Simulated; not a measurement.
**Ni: single-point calculation**

The run: single-point calculation of Ni (Fm-3m, 8 atoms in the cell). Method and program: DFT PBE, scalar-relativistic, plane waves, PAW, spin-polarised.

The structure derives from an entry of the Crystallography Open Database. It belongs to a series of runs on one base structure; here: the relaxed cell repeated 8 times. Figures and captions count atoms from 1; the log counts them from 0 in places.

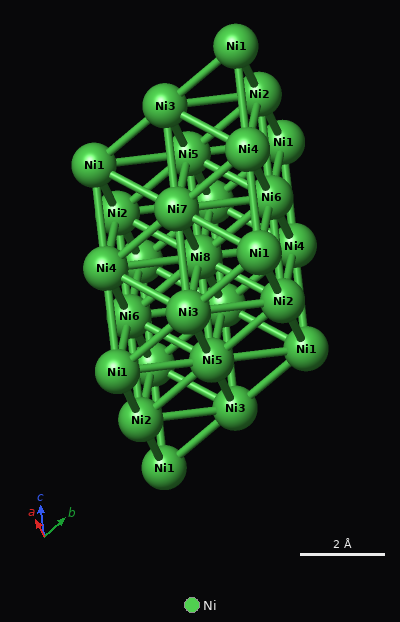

**Figure 1.** The structure as given in the input (ball-and-stick view of the cell of the calculation, seen at an oblique angle; atoms are numbered from 1 in the order of the input). An atom can appear more than once, as a periodic image. Near neighbours in the periodic cell (some may lie outside the picture): Ni has 12 Ni at 2.49 Å.

### The input
```yaml
crystal:
  lattice:
    - [-3.5185213004, 3.5185213004, 0.0]
    - [-3.5185213004, 0.0, 3.5185213004]
    - [0.0, 3.5185213004, 3.5185213004]
  atoms:
    - { symbol: Ni, position: [0.0, 0.0, 0.0], spin: 0.75 }
    - { symbol: Ni, position: [0.5, 0.0, 0.0], spin: 0.75 }
    - { symbol: Ni, position: [0.0, 0.5, 0.0], spin: 0.75 }
    - { symbol: Ni, position: [0.0, 0.0, 0.5], spin: 0.75 }
    - { symbol: Ni, position: [0.5, 0.5, 0.0], spin: 0.75 }
    - { symbol: Ni, position: [0.5, 0.0, 0.5], spin: 0.75 }
    - { symbol: Ni, position: [0.0, 0.5, 0.5], spin: 0.75 }
    - { symbol: Ni, position: [0.5, 0.5, 0.5], spin: 0.75 }
basis:
  ecutwfc: 420
kpoints:
  mp_grid: { grid: [16, 16, 16] }
hamiltonian:
  xc: pbe
scf:
  occupations: { method: gaussian, width: 0.15 }
output:
  forces: true
  stress: true
  eigenvalues: true
  populations: true
magnetization:
  spin_polarized: true
```

Hardware: 2 threads of Intel Xeon @ 2.70GHz, 189 GiB of memory available, shared host.

Run as:
```bash
dft run input.yaml --threads 2 --pin off --max-ram 5120MiB --backend cpu --events-out ev --progress --plain --runs-dir out
```

### Output
```
Engine: dft, x86_64-unknown-linux-gnu
Pseudopotentials: kind: paw
Pseudopotential: Ni, paw, valence charge 18, recommended cutoff 420 eV (normal), Ni.paw
Functional definition: PBE
  parameter kappa = 0.804
  parameter beta = 0.06672455060314922
  exchange = pbe_x(kappa = kappa, mu = beta*pi^2/3)
  correlation = pbe_c(beta = beta)
Crystal: 8 atoms, lattice volume = 87.119 Å³
Basis set: ecut = 420 eV, 1687 PW (Γ), exchange–correlation on 72×72×72 points (8 copies of the dense FFT grid, shifted against one another)
Bands: 90, of which v1, the nominal top of the filled ones, is band 72 counted from 1 (71 counted from 0)
Symmetry: 384 space group operations
Space group: Fm-3m (ITA 225), of the structure as read, at distance tolerance 4.4e-5 Å
Magnetic group: BNS 225.116 (UNI 1618), of the structure as read, at distance tolerance 4.4e-5 Å
k-points: 145 of 4096
Non-local potential: Ni, projectors of the file, l = 0: 3, l = 1: 2, l = 2: 3, l = 3: 1
PAW form: soft (Blöchl's): semilocal exchange-correlation on the pseudo side does not see the compensation charge
PAW one-centre angular grid: Ni, 590 points (default); XC on 64 Gauss nodes
Initial density: superposition of atomic densities (chi_scale 0.1, normalization cell)
Starting moments: Σ|m| = 6 μB on 8 of 8 sites
Initial wavefunctions: pseudopotential atomic-orbital guess
Functional: x = pbe(κ = 0.804, μ = 0.2195149727645171), c = pbe(β = 0.06672455060314922)
iter 1 solved again at ethr=2.68e-3 eV; its pass at ethr=3.10e-3 eV (dr2=3.86e0 eV) is discarded
SCF iter   1: F=—  HF=-46711.544096 eV  |F-HF|=—  |Δ(HF+E_count)|=         —  Δρ=7.72e-2 (↑1.16e-2 ↓7.72e-2)  dr2=3.86e0  dr2_m=9.76e-1  M=6.638 μB ∫|m|=7.042 μB  β_m=0.30  ethr=2.68e-3  ⟨swp⟩=1.9  Hψ=108465  notcnv=0
Mixer restart at iter 1: flushing history
preconditioner: auto → Kerker (q_TF=auto, 2.967 Å⁻¹)  [metal: Δε(μ)=0.001 eV  Ē_g=8.307 eV  σ=0.150 eV  W_gap=0.00  n_scr=50 (ndim 8)  ℏωp=35.6 eV  f_vac=0.000  D(μ)=12.43/eV (n_scr^D=180)]
spin=Collinear: Kerker preconditioning applied to the charge; magnetization (m = ρ↑ − ρ↓) channel mixes plain (no charge-response kernel on spin).
SCF iter   2: F=—  HF=-46711.152720 eV  |F-HF|=—  |Δ(HF+E_count)|=   3.91e-1  Δρ=2.54e-2 (↑2.54e-2 ↓1.74e-2)  dr2=1.02e-1  dr2_m=2.62e-1  M=6.196 μB ∫|m|=6.676 μB  β_m=0.32  ethr=2.68e-3  ⟨swp⟩=2.0  Hψ=40442  notcnv=0
SCF iter   3: F=—  HF=-46711.418192 eV  |F-HF|=—  |Δ(HF+E_count)|=         —  Δρ=5.50e-2 (↑1.55e-2 ↓5.50e-2)  dr2=1.14e0  dr2_m=8.96e-1  M=7.152 μB ∫|m|=7.748 μB  β_m=1.00  ethr=7.10e-5  ⟨swp⟩=2.0  Hψ=45529  notcnv=0  defer=2286
Mixer restart at iter 3: flushing history
SCF iter   4: F=—  HF=-46719.014230 eV  |F-HF|=—  |Δ(HF+E_count)|=    7.60e0  Δρ=1.17e-1 (↑4.82e-2 ↓1.17e-1)  dr2=1.23e1  dr2_m=1.06e0  M=5.164 μB ∫|m|=5.949 μB  β_m=0.32  ethr=3.47e-5  ⟨swp⟩=3.4  Hψ=62039  notcnv=0  defer=2425
SCF iter   5: F=—  HF=-46717.375587 eV  |F-HF|=—  |Δ(HF+E_count)|=    1.64e0  Δρ=3.62e-2 (↑9.77e-3 ↓3.62e-2)  dr2=6.15e-1  dr2_m=3.67e-1  M=5.378 μB ∫|m|=6.160 μB  β_m=0.37  ethr=3.47e-5  ⟨swp⟩=3.3  Hψ=71236  notcnv=0  defer=2611
SCF iter   6: F=—  HF=-46717.700909 eV  |F-HF|=—  |Δ(HF+E_count)|=   3.25e-1  Δρ=2.73e-2 (↑6.77e-3 ↓2.73e-2)  dr2=4.19e-1  dr2_m=1.88e-1  M=5.236 μB ∫|m|=6.006 μB  β_m=0.62  ethr=3.47e-5  ⟨swp⟩=1.5  Hψ=34700  notcnv=0  defer=2557
SCF iter   7: F=—  HF=-46717.819750 eV  |F-HF|=—  |Δ(HF+E_count)|=   1.19e-1  Δρ=5.22e-3 (↑3.56e-3 ↓5.22e-3)  dr2=1.98e-2  dr2_m=1.16e-3  M=5.039 μB ∫|m|=5.767 μB  β_m=0.81  ethr=3.47e-5  ⟨swp⟩=2.0  Hψ=47179  notcnv=0  defer=2561
SCF iter   8: F=—  HF=-46717.843864 eV  |F-HF|=—  |Δ(HF+E_count)|=   2.41e-2  Δρ=1.24e-3 (↑1.24e-3 ↓6.84e-4)  dr2=9.42e-4  dr2_m=1.06e-4  M=5.093 μB ∫|m|=5.820 μB  β_m=0.91  ethr=1.37e-5  ⟨swp⟩=2.0  Hψ=43013  notcnv=0  defer=2571
SCF iter   9: F=—  HF=-46717.843754 eV  |F-HF|=—  |Δ(HF+E_count)|=   1.10e-4  Δρ=3.50e-4 (↑1.18e-4 ↓3.50e-4)  dr2=1.14e-4  dr2_m=1.52e-5  M=5.091 μB ∫|m|=5.816 μB  β_m=0.95  ethr=6.54e-7  ⟨swp⟩=2.5  Hψ=49341  notcnv=0  defer=2596
SCF iter  10: F=—  HF=-46717.843775 eV  |F-HF|=—  |Δ(HF+E_count)|=   2.12e-5  Δρ=5.94e-5 (↑4.32e-5 ↓5.94e-5)  dr2=6.96e-6  dr2_m=1.14e-7  M=5.089 μB ∫|m|=5.814 μB  β_m=0.98  ethr=7.89e-8  ⟨swp⟩=2.2  Hψ=35484  notcnv=0  defer=2586
SCF iter  11: F=—  HF=-46717.843774 eV  |F-HF|=—  |Δ(HF+E_count)|=   8.31e-7  Δρ=6.29e-6 (↑6.11e-6 ↓6.29e-6)  dr2=8.70e-8  dr2_m=7.93e-10  M=5.089 μB ∫|m|=5.815 μB  β_m=0.99  ethr=4.83e-9  ⟨swp⟩=1.3  Hψ=27445  notcnv=0  defer=2586
SCF iter  12: F=-46717.843774 eV  HF=-46717.843774 eV  |F-HF|=1.38e-10  |Δ(HF+E_count)|=   1.08e-9  Δρ=5.13e-7 (↑5.02e-7 ↓5.13e-7)  dr2=3.99e-10  dr2_m=5.47e-12  M=5.089 μB ∫|m|=5.815 μB  ethr=6.04e-11  ⟨swp⟩=7.2  Hψ=117894  notcnv=0
SCF 1 converged in 12 iterations: F = -46717.843774 eV  dr2 = 3.99e-10
  greatest PAW one-centre occupation: 1.001 electrons in one spin orbital (limit 2), on the Ni atom at site 7 (counted from 0), in its partial waves of l = 1
```

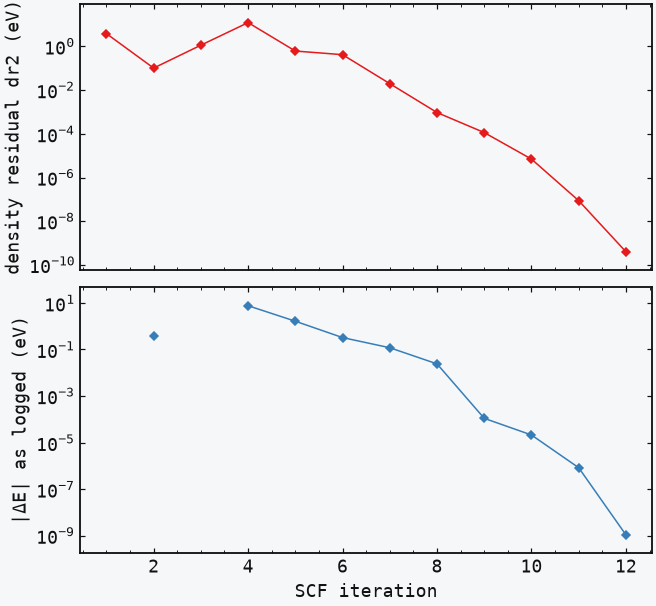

**Figure 2.** Convergence of the self-consistent field: density residual dr2 and size of the energy change against the SCF iteration. The residual falls unevenly and jumps up by a factor of two or more 2 times on the way down.

```
SCF converged after 12 iterations
Magnetization: 5.0894 μB (74.5447 up, 69.4553 down)
Absolute magnetization: 5.8211 μB (∫|ρ↑−ρ↓|, with the PAW one-centre terms)
Spin contamination: 0.0565 ħ² per cell (⟨S²⟩ above its minimum at these occupations)
Per-site moments (μB) at R_I (Å): [(0.6749293377461936, 1.026287736895637), (0.6749293377461938, 1.026287736895637), (0.6749293377461937, 1.026287736895637), (0.6749293377461937, 1.026287736895637), (0.6749293377461936, 1.026287736895637), (0.6749293377461936, 1.026287736895637), (0.6749293377461937, 1.026287736895637), (0.6749293377461935, 1.026287736895637)]
Free energy (F): -46717.843774 eV
Harris-Foulkes:  -46717.843774 eV  (|F-HF|=1.38e-10)
Internal energy: -46717.690457 eV  (E = F + TS)
E sigma→0 (E₀):  -46717.767116 eV
Entropy (-TS):   -0.153317 eV (-19.165 meV/atom)
Fermi energy:    18.164458 eV
--- Per-component energies (eV) ---
  E_band       = -2277.147272
  E_kinetic    = 2256.626330
  E_local      = -27507.823572  (includes V_loc(G=0)·N_el)
  E_nonlocal   = 5084.263088
  E_hartree    = 11482.254453
  E_xc         = -678.351050
  E_vxc        = -874.730059  (∫ρ·V_xc dr)
  E_paw        = -13036.942229  (= ΣΔE_a)
  E_vpaw       = -4199.995644  (= ΣTr[D̂ρ^β])
  E_aug_tail   = 0.004688  (compensation charges beyond the density's cutoff)
  E_ewald      = -24317.722164
  E_smearing   = -0.153317  (= −TS)
  E_closure    = 0.000000  (closes the sum)
  Σ components = -46717.843774   (vs F -46717.843774, Δ=0.00e0)
--- Forces (eV/Å), atoms counted from 1 ---
  atom   1  Ni    -0.00000000    -0.00000000    -0.00000000
  atom   2  Ni     0.00000000     0.00000000     0.00000000
  atom   3  Ni    -0.00000000    -0.00000000    -0.00000000
  atom   4  Ni    -0.00000000    -0.00000000    -0.00000000
  atom   5  Ni    -0.00000000     0.00000000     0.00000000
  atom   6  Ni     0.00000000     0.00000000     0.00000000
  atom   7  Ni    -0.00000000    -0.00000000    -0.00000000
  atom   8  Ni     0.00000000     0.00000000    -0.00000000
  max |Σ_I F_I| component: 4.18e-28 eV/Å
--- Stress (GPa, compression-positive) ---
        0.093431       0.000000      -0.000000
       -0.000000       0.093431       0.000000
        0.000000      -0.000000       0.093431
  P = ⅓ Tr σ = 0.0934 GPa (0.934 kbar)
--- Band table (eV; the first three rows and the last of 290) ---
  k-point 0 ↑: bands = ["-85.5132", "-85.4798", "-85.4798", "-85.4798", "-85.4798", "-85.4688", "-85.4688", "-85.4688", "-45.9882", "-45.9882", "-45.9882", "-45.9882", "-45.9766", "-45.9766", "-45.9766", "-45.8524", "-45.8524", "-45.8524", "-45.8524", "-45.8524", "-45.8524", "-45.8023", "-45.8023", "-45.8023", "-45.8023", "-45.8023", "-45.8023", "-45.8023", "-45.8023", "-45.7707", "-45.7707", "-45.7707", "9.0431", "13.2616", "13.2616", "13.2616", "13.2616", "13.4609", "13.4609", "13.4609", "13.9223", "13.9223", "13.9223", "15.7011", "15.7011", "15.7011", "15.7197", "15.7197", "15.7197", "15.7197", "15.7197", "15.7197", "15.7197", "15.7197", "16.8886", "16.8886", "17.5497", "17.5497", "17.5497", "17.5497", "17.5497", "17.5497", "17.5497", "17.5497", "17.6041", "17.6041", "17.6041", "17.6802", "17.6802", "17.6802", "17.6802", "17.6802", "17.6802", "17.7689", "17.7689", "17.7689", "17.7689", "20.5088", "20.5088", "20.5088", "23.7519", "23.7519", "23.7519", "23.7519", "27.2966", "27.2966", "27.2966", "32.8868", "32.8868", "32.8868"]
  k-point 1 ↑: bands = ["-85.5129", "-85.4801", "-85.4797", "-85.4797", "-85.4797", "-85.4689", "-85.4689", "-85.4689", "-45.9873", "-45.9873", "-45.9873", "-45.9861", "-45.9756", "-45.9756", "-45.9756", "-45.8531", "-45.8531", "-45.8531", "-45.8519", "-45.8519", "-45.8519", "-45.8035", "-45.8035", "-45.8035", "-45.8027", "-45.8027", "-45.8027", "-45.8019", "-45.8019", "-45.7728", "-45.7710", "-45.7710", "9.0815", "13.2456", "13.2821", "13.2821", "13.2821", "13.4753", "13.4753", "13.4753", "13.9348", "13.9348", "13.9348", "15.6909", "15.7042", "15.7042", "15.7042", "15.7099", "15.7099", "15.7254", "15.7254", "15.7351", "15.7351", "15.7351", "16.8847", "16.8847", "17.2168", "17.2168", "17.2168", "17.5356", "17.5356", "17.5506", "17.5506", "17.5506", "17.5897", "17.5897", "17.5897", "17.6014", "17.6137", "17.6137", "17.6137", "17.6711", "17.6711", "17.6711", "18.1103", "18.1103", "18.1103", "20.5209", "20.5209", "20.5209", "23.7874", "23.7874", "23.7874", "24.0053", "27.3988", "27.3988", "27.3988", "32.6118", "32.6118", "32.6118"]
  k-point 2 ↑: bands = ["-85.5119", "-85.4811", "-85.4794", "-85.4794", "-85.4794", "-85.4692", "-85.4692", "-85.4692", "-45.9846", "-45.9846", "-45.9846", "-45.9800", "-45.9725", "-45.9725", "-45.9725", "-45.8551", "-45.8551", "-45.8551", "-45.8505", "-45.8505", "-45.8505", "-45.8073", "-45.8073", "-45.8073", "-45.8042", "-45.8042", "-45.8042", "-45.8011", "-45.8011", "-45.7791", "-45.7719", "-45.7719", "9.1960", "13.1922", "13.3426", "13.3426", "13.3426", "13.5182", "13.5182", "13.5182", "13.9719", "13.9719", "13.9719", "15.6580", "15.6580", "15.6580", "15.6613", "15.7354", "15.7354", "15.7422", "15.7422", "15.7812", "15.7812", "15.7812", "16.8140", "16.8140", "16.8140", "16.8740", "16.8740", "17.1804", "17.4278", "17.4278", "17.4278", "17.4945", "17.4945", "17.5361", "17.5361", "17.5361", "17.5533", "17.5533", "17.5533", "17.6559", "17.6559", "17.6559", "18.5374", "18.5374", "18.5374", "20.5491", "20.5491", "20.5491", "23.8966", "23.8966", "23.8966", "24.6892", "27.6984", "27.6984", "27.6984", "31.9260", "31.9260", "31.9260"]
  k-point 144 ↓: bands = ["-84.6384", "-84.6384", "-84.6384", "-84.6384", "-84.6222", "-84.6222", "-84.6222", "-84.6222", "-45.1030", "-45.1030", "-45.1030", "-45.1030", "-45.0740", "-45.0740", "-45.0740", "-45.0740", "-45.0738", "-45.0738", "-45.0738", "-45.0738", "-45.0014", "-45.0014", "-45.0014", "-45.0014", "-44.9985", "-44.9985", "-44.9985", "-44.9985", "-44.9712", "-44.9712", "-44.9712", "-44.9712", "12.5696", "12.5696", "12.5696", "12.5696", "14.9713", "14.9713", "14.9713", "14.9713", "15.3837", "15.3837", "15.3837", "15.3837", "15.5538", "15.5538", "15.5538", "15.5538", "15.7012", "15.7012", "15.7012", "15.7012", "16.3567", "16.3567", "16.3567", "16.3567", "17.3011", "17.3011", "17.3011", "17.3011", "17.3363", "17.3363", "17.3363", "17.3363", "17.3691", "17.3691", "17.3691", "17.3691", "18.1669", "18.1669", "18.1669", "18.1669", "18.3957", "18.3957", "18.3957", "18.3957", "22.3188", "22.3188", "22.3188", "22.3188", "27.0966", "27.0966", "27.0966", "27.0966", "29.3294", "29.3294", "29.3294", "29.3294", "33.4747", "33.4747"]
--- Löwdin populations: 8 sites ---
  site symbol       q [e]    m [muB]
     0     Ni     17.7783     0.6662
     1     Ni     17.7783     0.6662
     2     Ni     17.7783     0.6662
     3     Ni     17.7783     0.6662
     4     Ni     17.7783     0.6662
     5     Ni     17.7783     0.6662
     6     Ni     17.7783     0.6662
     7     Ni     17.7783     0.6662
  spilling = 0.012315 (of n_electrons = 144.000000)
```

### File populations.tsv
```
# site	symbol	l	j	q_up	q_dn
# orbitals = lowdin
# n_electrons = 144.000000
# spilling = 0.012315
0	Ni	0_3S	-	0.998001	0.998073
0	Ni	0_4S	-	0.471363	0.484253
0	Ni	1_3P	-	2.999084	2.999056
0	Ni	2_3D	-	4.753812	4.074688
1	Ni	0_3S	-	0.998001	0.998073
1	Ni	0_4S	-	0.471363	0.484253
1	Ni	1_3P	-	2.999084	2.999056
1	Ni	2_3D	-	4.753812	4.074688
2	Ni	0_3S	-	0.998001	0.998073
2	Ni	0_4S	-	0.471363	0.484253
2	Ni	1_3P	-	2.999084	2.999056
2	Ni	2_3D	-	4.753812	4.074688
3	Ni	0_3S	-	0.998001	0.998073
3	Ni	0_4S	-	0.471363	0.484253
3	Ni	1_3P	-	2.999084	2.999056
3	Ni	2_3D	-	4.753812	4.074688
4	Ni	0_3S	-	0.998001	0.998073
4	Ni	0_4S	-	0.471363	0.484253
4	Ni	1_3P	-	2.999084	2.999056
4	Ni	2_3D	-	4.753812	4.074688
5	Ni	0_3S	-	0.998001	0.998073
5	Ni	0_4S	-	0.471363	0.484253
5	Ni	1_3P	-	2.999084	2.999056
5	Ni	2_3D	-	4.753812	4.074688
6	Ni	0_3S	-	0.998001	0.998073
6	Ni	0_4S	-	0.471363	0.484253
6	Ni	1_3P	-	2.999084	2.999056
6	Ni	2_3D	-	4.753812	4.074688
7	Ni	0_3S	-	0.998001	0.998073
7	Ni	0_4S	-	0.471363	0.484253
7	Ni	1_3P	-	2.999084	2.999056
7	Ni	2_3D	-	4.753812	4.074688
```

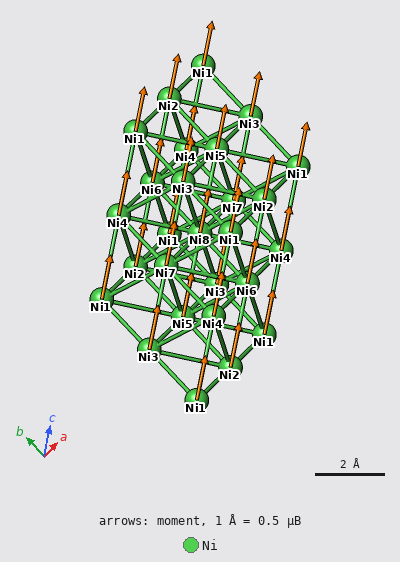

**Figure 3.** Magnetic moments of the sites as orange arrows (ball-and-stick view of the cell of the calculation, seen at an oblique angle; atoms are numbered from 1 in the order of the input); small moments hardly show. The run is collinear, so the axis drawn is arbitrary. Site moments: all 8 Ni atoms (0.67 μB). They are counted near the atoms and needn't add up to the moment of the cell.

### Key numbers

```csv
quantity,value
outcome,converged
space group (tolerance 0.01 Å),Fm-3m (225)
electrons treated,144
free energy,−46717.8438 eV
Fermi energy,18.164 eV
gap on the k-point mesh,none (metallic)
net moment of the cell,5.09 μB
integrated absolute moment,5.82 μB
pressure,0.09 GPa
largest force (length of the vector),under 0.001 eV/Å
wall time,2.3 min (CPU time 4.4 min)
peak memory,1.7 GiB
```
